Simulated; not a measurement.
## Molecular dynamics of CH$_{6}$BGaO (part 1 of 2)

System: CH$_{6}$BGaO.
Method: RKS PBE/6-31G*.

The geometry comes from this level: PBE0-D4/def2-TZVP. Figures and captions count atoms from 1; the log counts them from 0 in places.

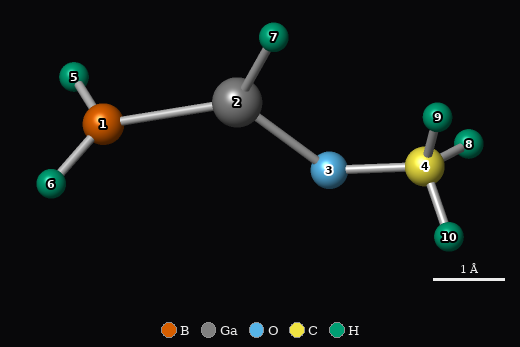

Figure 1. The starting structure (ball-and-stick view, seen at a tilt; atoms are numbered from 1 in the order of the input). Sticks mark near contacts. Bond lengths as drawn: B–Ga 2.08 Å, B–H 1.20 Å, C–H 1.10 Å, C–O 1.40 Å, Ga–H 1.57 Å and Ga–O 1.79 Å.

### Input file
```yaml
crystal:
  periodic: [false, false, false]
  atoms:
    - {symbol: B, position_ang: [-1.567239, 1.753733, -1.117882]}
    - {symbol: Ga, position_ang: [0.134853, 0.712202, -0.540743]}
    - {symbol: O, position_ang: [-0.180205, -0.689281, 0.529313]}
    - {symbol: C, position_ang: [0.821952, -1.528072, 1.035185]}
    - {symbol: H, position_ang: [-2.169925, 1.473263, -2.112692]}
    - {symbol: H, position_ang: [-1.986454, 2.676395, -0.481901]}
    - {symbol: H, position_ang: [1.662458, 0.915774, -0.862992]}
    - {symbol: H, position_ang: [0.646817, -2.561083, 0.712401]}
    - {symbol: H, position_ang: [1.830460, -1.239306, 0.707962]}
    - {symbol: H, position_ang: [0.807284, -1.513624, 2.131349]}
basis:
  gaussian: {orbitals: "6-31G*"}
hamiltonian: {xc: {name: PBE}}
md: {timestep: 2 fs, n_steps: 20, ensemble: nvt_nose_hoover, temperature: 1000, initial_velocities: maxwell_boltzmann, seed: 661}
```

Launched with:
```bash
dft run in.yaml --threads 4 --pin off --events-out ev --progress --plain --max-ram 10444MiB
```

### The program's output
```
Functional definition: PBE
  name "PBE"
  cite "Perdew, Burke & Ernzerhof, Phys. Rev. Lett. 77, 3865 (1996) doi:10.1103/PhysRevLett.77.3865"
  parent pbe
  parameter kappa = 0.804
  parameter beta = 0.06672455060314922
  exchange = pbe_x(kappa = kappa, mu = beta*pi^2/3)
  correlation = pbe_c(beta = beta)
1107 factors; their error is unknown
mean field evaluation 1: about -56206.4759 eV, gradient 6.4e1 eV
mean field evaluation 2: about -56069.8099 eV, gradient 1.9e2 eV
mean field evaluation 4: about -56214.2701 eV, gradient 1.1e1 eV
mean field evaluation 8: about -56214.5279 eV, gradient 3.5e-1 eV
mean field evaluation 16: about -56214.4789 eV, gradient 1.8e-3 eV
mean field -56214.47889937 eV, -2065.8439960097 hartree, gradient 3.5e-5 eV, S^2 0.000000; 0 other end points of the search recorded, 0 dependent functions left out
the calculation of the forces begins
reference -56214.47894490 eV, -2065.8439976825 hartree; 28, 28 occupied and 64, 64 virtual orbitals, 1107 factors
md step     0: t =     0.00 fs  T =  1000.0 K  F+E_penalty+E_count = -56214.47889937 eV  E_kin = 1.034080 eV  conserved = -56213.44481938 eV  (28 SCF iters)
these checks for a lower state are left out or cut short: starts, cluster_reference, orbital_swaps, neighbouring_geometries, increment
1107 factors; their error is unknown
mean field -56213.98421022 eV, -2065.8258165186 hartree, gradient 1.7e-5 eV, S^2 0.000000; 0 other end points of the search recorded, 0 dependent functions left out
[... from here on the field's lines of each further geometry are left out, up to the last ...]
md step     1: t =     2.00 fs  T =   656.5 K  F+E_penalty+E_count = -56213.98421022 eV  E_kin = 0.678897 eV  conserved = -56213.30533696 eV  (29 SCF iters)
md step     2: t =     4.00 fs  T =   487.7 K  F+E_penalty+E_count = -56213.87115258 eV  E_kin = 0.504371 eV  conserved = -56213.36696996 eV  (29 SCF iters)
md step     3: t =     6.00 fs  T =   445.8 K  F+E_penalty+E_count = -56213.80175550 eV  E_kin = 0.460982 eV  conserved = -56213.34129257 eV  (29 SCF iters)
md step     4: t =     8.00 fs  T =   502.3 K  F+E_penalty+E_count = -56213.89470865 eV  E_kin = 0.519392 eV  conserved = -56213.37638980 eV  (30 SCF iters)
md step     5: t =    10.00 fs  T =   466.1 K  F+E_penalty+E_count = -56213.82164351 eV  E_kin = 0.482032 eV  conserved = -56213.34144981 eV  (28 SCF iters)
md step     6: t =    12.00 fs  T =   518.3 K  F+E_penalty+E_count = -56213.90932423 eV  E_kin = 0.535914 eV  conserved = -56213.37624653 eV  (28 SCF iters)
md step     7: t =    14.00 fs  T =   623.3 K  F+E_penalty+E_count = -56214.04514624 eV  E_kin = 0.644582 eV  conserved = -56213.40478713 eV  (29 SCF iters)
md step     8: t =    16.00 fs  T =   405.1 K  F+E_penalty+E_count = -56213.77490982 eV  E_kin = 0.418873 eV  conserved = -56213.36167398 eV  (30 SCF iters)
md step     9: t =    18.00 fs  T =   186.2 K  F+E_penalty+E_count = -56213.50906190 eV  E_kin = 0.192566 eV  conserved = -56213.32308476 eV  (30 SCF iters)
md step    10: t =    20.00 fs  T =   419.0 K  F+E_penalty+E_count = -56213.80289185 eV  E_kin = 0.433260 eV  conserved = -56213.37742192 eV  (29 SCF iters)
md step    11: t =    22.00 fs  T =   443.5 K  F+E_penalty+E_count = -56213.86722068 eV  E_kin = 0.458636 eV  conserved = -56213.41828702 eV  (29 SCF iters)
md step    12: t =    24.00 fs  T =   297.9 K  F+E_penalty+E_count = -56213.56357774 eV  E_kin = 0.308082 eV  conserved = -56213.26701484 eV  (30 SCF iters)
md step    13: t =    26.00 fs  T =   726.7 K  F+E_penalty+E_count = -56214.17371393 eV  E_kin = 0.751515 eV  conserved = -56213.43654372 eV  (31 SCF iters)
md step    14: t =    28.00 fs  T =   572.4 K  F+E_penalty+E_count = -56213.91733488 eV  E_kin = 0.591875 eV  conserved = -56213.34355560 eV  (30 SCF iters)
md step    15: t =    30.00 fs  T =   435.6 K  F+E_penalty+E_count = -56213.75100293 eV  E_kin = 0.450399 eV  conserved = -56213.32179991 eV  (30 SCF iters)
md step    16: t =    32.00 fs  T =   646.0 K  F+E_penalty+E_count = -56214.02943499 eV  E_kin = 0.667993 eV  conserved = -56213.38623272 eV  (30 SCF iters)
md step    17: t =    34.00 fs  T =   617.0 K  F+E_penalty+E_count = -56213.95276054 eV  E_kin = 0.638077 eV  conserved = -56213.34388308 eV  (30 SCF iters)
md step    18: t =    36.00 fs  T =   508.5 K  F+E_penalty+E_count = -56213.88148823 eV  E_kin = 0.525795 eV  conserved = -56213.38902175 eV  (28 SCF iters)
md step    19: t =    38.00 fs  T =   491.2 K  F+E_penalty+E_count = -56213.82446138 eV  E_kin = 0.507972 eV  conserved = -56213.35370839 eV  (28 SCF iters)
the calculation of the forces begins
reference -56213.91633804 eV, -2065.8233222621 hartree; 28, 28 occupied and 64, 64 virtual orbitals, 1107 factors
1107 factors; their error is unknown
mean field evaluation 192: about -56213.9162 eV, gradient 2.2e-1 eV
mean field -56213.91629263 eV, -2065.8233205930 hartree, gradient 1.8e-5 eV, S^2 0.000000; 1 other end points of the search recorded, 0 dependent functions left out
the calculation of the forces begins
reference -56213.91633804 eV, -2065.8233222621 hartree; 28, 28 occupied and 64, 64 virtual orbitals, 1107 factors
md step    20: t =    40.00 fs  T =   574.2 K  F+E_penalty+E_count = -56213.91629263 eV  E_kin = 0.593721 eV  conserved = -56213.36418405 eV  (29 SCF iters)
```

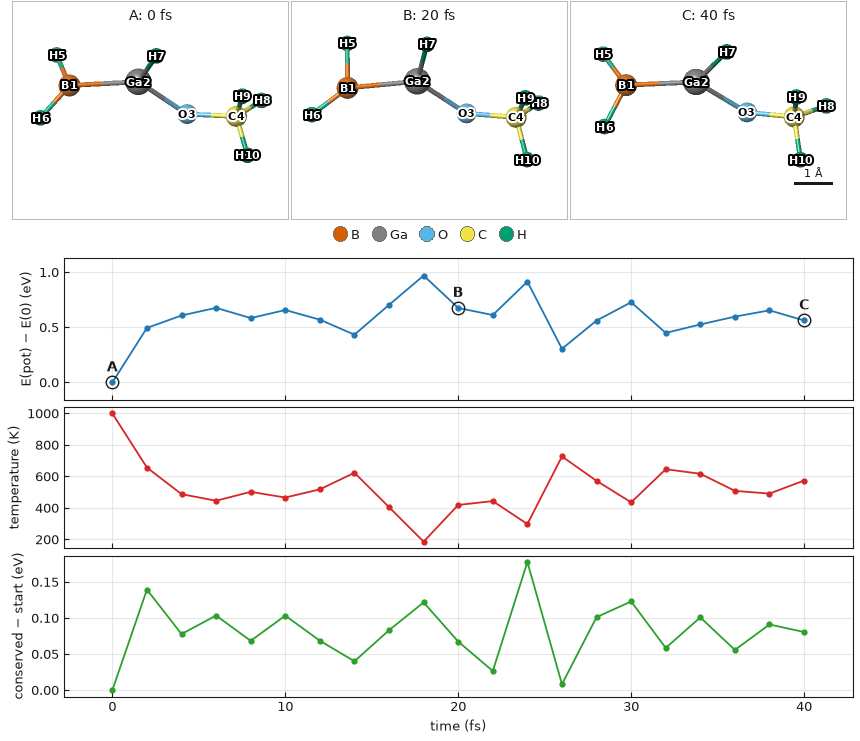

Figure 2. Frames of the molecular dynamics (ball-and-stick, seen at a tilt) above the curves, on which the letters mark them. The trajectory kept here has 21 frames over 40 fs. The temperature starts at 1000 K, ranges from 186 to 1000 K and averages 521 K over the second half. The potential energy ends 0.563 eV above its first value. The conserved quantity stays within 0.18 eV. After an unweighted best fit of the last frame on the first, the root-mean-square displacement is 0.23 Å, and H5 has moved furthest (0.39 Å).

```
Total energy: -56213.91633804 eV, -2065.8233222621 hartree
Atom 0 at    -1.538197     1.805736    -1.137917 Å, force    -0.855036     0.770807     0.734895 eV/Å
Atom 1 at     0.124759     0.715080    -0.538938 Å, force    -0.217727    -0.623138    -0.459991 eV/Å
Atom 2 at    -0.173402    -0.758733     0.493242 Å, force    -1.583303     0.053422    -0.174350 eV/Å
Atom 3 at     0.831253    -1.507588     1.053260 Å, force     2.428029     0.723082     2.576346 eV/Å
Atom 4 at    -2.151315     1.818168    -2.207824 Å, force     0.498258    -0.120165     0.483235 eV/Å
Atom 5 at    -2.019934     2.544951    -0.233665 Å, force     0.350406    -0.522406    -0.869670 eV/Å
Atom 6 at     1.608547     0.467994    -0.905408 Å, force     0.656227     0.420476    -0.149105 eV/Å
Atom 7 at     0.751072    -2.649485     0.913779 Å, force    -0.007675     1.409535     0.028804 eV/Å
Atom 8 at     1.861317    -1.083596     0.723943 Å, force    -0.831653    -1.097947    -0.014277 eV/Å
Atom 9 at     0.908873    -1.245090     2.250426 Å, force    -0.437524    -1.013667    -2.155888 eV/Å
Dipole moment:     0.033403     0.279846    -0.118421 e Å
```

### Trajectory as extended XYZ (Å, eV, eV/Å), 20 of the 21 frames kept, from step=0 to step=20
```
10
Properties=species:S:1:pos:R:3:forces:R:3 step=0 time_fs=0.0 energy=-56214.47890 temperature=1000.0
B    -1.5672    1.7537   -1.1179    0.1460  -0.1165   0.0695
Ga    0.1349    0.7122   -0.5407   -0.0705   0.4152  -0.2986
O    -0.1802   -0.6893    0.5293   -0.6430  -0.1032   0.1487
C     0.8220   -1.5281    1.0352    0.2308  -0.0572   0.0166
H    -2.1699    1.4733   -2.1127   -0.1055  -0.0516  -0.2007
H    -1.9865    2.6764   -0.4819   -0.0695   0.1862   0.1213
H     1.6625    0.9158   -0.8630    0.2197   0.0103  -0.0324
H     0.6468   -2.5611    0.7124   -0.0651  -0.3605  -0.1015
H     1.8305   -1.2393    0.7080    0.3678   0.0824  -0.1024
H     0.8073   -1.5136    2.1313   -0.0106  -0.0051   0.3796
10
Properties=species:S:1:pos:R:3:forces:R:3 step=1 time_fs=2.0 energy=-56213.98421 temperature=656.5
B    -1.5478    1.7611   -1.0995   -1.9176   0.4492  -1.1377
Ga    0.1355    0.7113   -0.5417   -0.3067   0.2763  -0.0692
O    -0.1780   -0.6947    0.5314   -1.3488  -0.0217  -0.2807
C     0.8109   -1.5318    1.0421    0.6008   0.4315  -3.1054
H    -2.1905    1.4235   -2.2138    1.0241   0.5182   1.6420
H    -2.1077    2.7297   -0.4906    0.7085  -0.9735  -0.5701
H     1.6170    0.9645   -0.9290    0.5225  -0.0281  -0.0645
H     0.7512   -2.5674    0.7572   -0.6590  -1.0436  -0.5001
H     1.7670   -1.2067    0.6718    1.3177   0.2441  -0.0666
H     0.7946   -1.4824    2.0483    0.0586   0.1475   4.1522
10
Properties=species:S:1:pos:R:3:forces:R:3 step=2 time_fs=4.0 energy=-56213.87115 temperature=487.7
B    -1.5352    1.7701   -1.0851   -2.6870   0.6144  -1.4460
Ga    0.1361    0.7106   -0.5426   -0.2881   0.2715  -0.0009
O    -0.1791   -0.7001    0.5328   -1.7058  -0.1144  -0.5353
C     0.8018   -1.5341    1.0390    1.6641   0.2214  -0.1227
H    -2.1718    1.3936   -2.2520    1.2372   0.6730   2.0216
H    -2.2018    2.7457   -0.5211    1.1627  -1.3225  -0.6715
H     1.5916    1.0122   -0.9974    0.5077  -0.1128  -0.0186
H     0.8303   -2.6137    0.7829   -0.9451   0.0093  -0.2811
H     1.7539   -1.1647    0.6331    0.8031  -0.1025   0.4399
H     0.7842   -1.4455    2.1243    0.2512  -0.1375   0.6147
10
Properties=species:S:1:pos:R:3:forces:R:3 step=3 time_fs=6.0 energy=-56213.80176 temperature=445.8
B    -1.5322    1.7813   -1.0759   -2.3601   0.2512  -1.3560
Ga    0.1364    0.7101   -0.5436   -0.1076   0.4205  -0.0533
O    -0.1843   -0.7059    0.5330   -1.6136  -0.3054  -0.5641
C     0.7980   -1.5356    1.0356    2.6376   0.2134   1.7751
H    -2.1057    1.3894   -2.2128    0.9692   0.5471   1.5440
H    -2.2515    2.7110   -0.5774    1.0934  -0.9041  -0.3095
H     1.5856    1.0556   -1.0665    0.2391  -0.2520   0.1179
H     0.8732   -2.6596    0.7978   -1.0870   1.0989  -0.0466
H     1.7717   -1.1267    0.6112   -0.0831  -0.5973   0.9104
H     0.7834   -1.4138    2.2238    0.3122  -0.4724  -2.0180
10
Properties=species:S:1:pos:R:3:forces:R:3 step=4 time_fs=8.0 energy=-56213.89471 temperature=502.3
B    -1.5376    1.7934   -1.0716   -0.5517  -0.4935  -0.3346
Ga    0.1367    0.7098   -0.5445    0.0327   0.6049  -0.0897
O    -0.1934   -0.7123    0.5318   -1.2275  -0.4001  -0.5199
C     0.8027   -1.5366    1.0378    2.6198   0.5240   2.0173
H    -2.0025    1.4062   -2.1145    0.0847  -0.0962  -0.3181
H    -2.2593    2.6418   -0.6455    0.2338   0.3774   0.4853
H     1.5888    1.0893   -1.1312   -0.0582  -0.3902   0.2734
H     0.8746   -2.6635    0.8109   -1.0102   1.1661  -0.0525
H     1.7862   -1.1115    0.6241   -0.3702  -0.7462   0.8972
H     0.7946   -1.4003    2.2461    0.2468  -0.5462  -2.3583
10
Properties=species:S:1:pos:R:3:forces:R:3 step=5 time_fs=10.0 energy=-56213.82164 temperature=466.1
B    -1.5450    1.8037   -1.0684    1.9414  -0.8434   1.9175
Ga    0.1370    0.7098   -0.5456    0.0697   0.6884  -0.0172
O    -0.2055   -0.7198    0.5293   -0.6790  -0.2920  -0.4619
C     0.8158   -1.5358    1.0466    1.5585   1.0259   1.0791
H    -1.8960    1.4193   -2.0283   -1.0913  -1.2712  -3.4021
H    -2.2581    2.5869   -0.6951   -1.0158   1.8169   1.2382
H     1.5897    1.1081   -1.1855   -0.2440  -0.4742   0.3789
H     0.8372   -2.6227    0.8221   -0.7336   0.1404  -0.2849
H     1.7866   -1.1249    0.6715    0.1127  -0.4518   0.3645
H     0.8152   -1.4076    2.1780    0.0813  -0.3390  -0.8121
```

The run behind this (10 atoms in its input) took 17 s of wall time on 4 threads of Arm Neoverse V2. The host was shared, and the program was a development build.
